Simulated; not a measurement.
# BaMn₂As₂: zone-centre modes as displacements

BaMn₂As₂, tetragonal, space group I4/mmm (No. 139), with a = 3.829 Å and c = 13.235 Å. The arrows show how the atoms move in three of the vibrations at the zone centre; half a period later all arrows turn round. Modes computed with PBEsol by linear response (a plane-wave cutoff of 420 eV and 16 × 16 × 16 k-points), at the computed lattice constants.

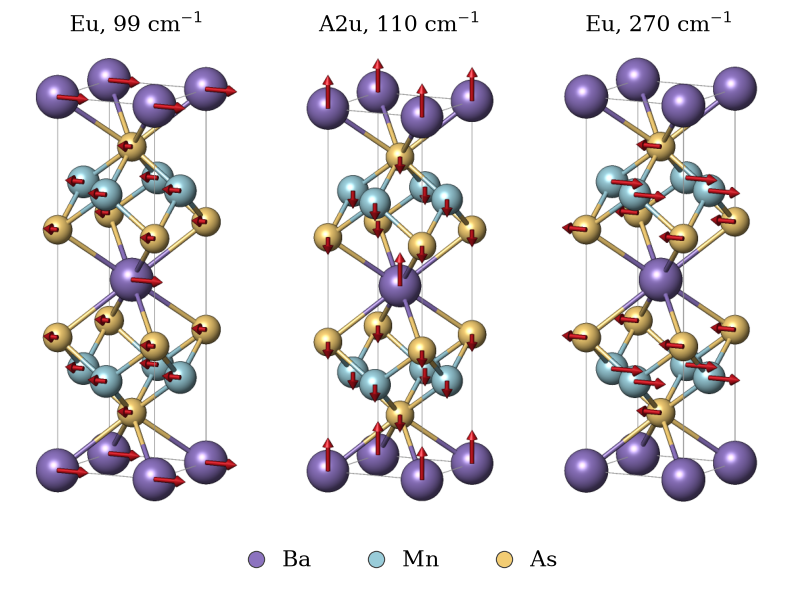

The Eu mode at 99 cm⁻¹ is twofold, so the motion can also point elsewhere; in it Ba has 65 % of the kinetic energy. The A2u mode at 110 cm⁻¹: Ba has 65 % of the kinetic energy. The Eu mode at 270 cm⁻¹ is twofold, so the motion can also point elsewhere; in it Mn has 54 % of the kinetic energy.

The run is spin-polarised and ferromagnetic; other magnetic orders weren't compared here.

Measured cost: 47 s on 1 × NVIDIA GB200 (shared by up to 2 runs) with 16 threads of Arm Neoverse V2, shared host (DFPT phonons, PBEsol, spin-polarised, BaMn2As2, 5 atoms, k-mesh 16×16×16, cutoff 420 eV).
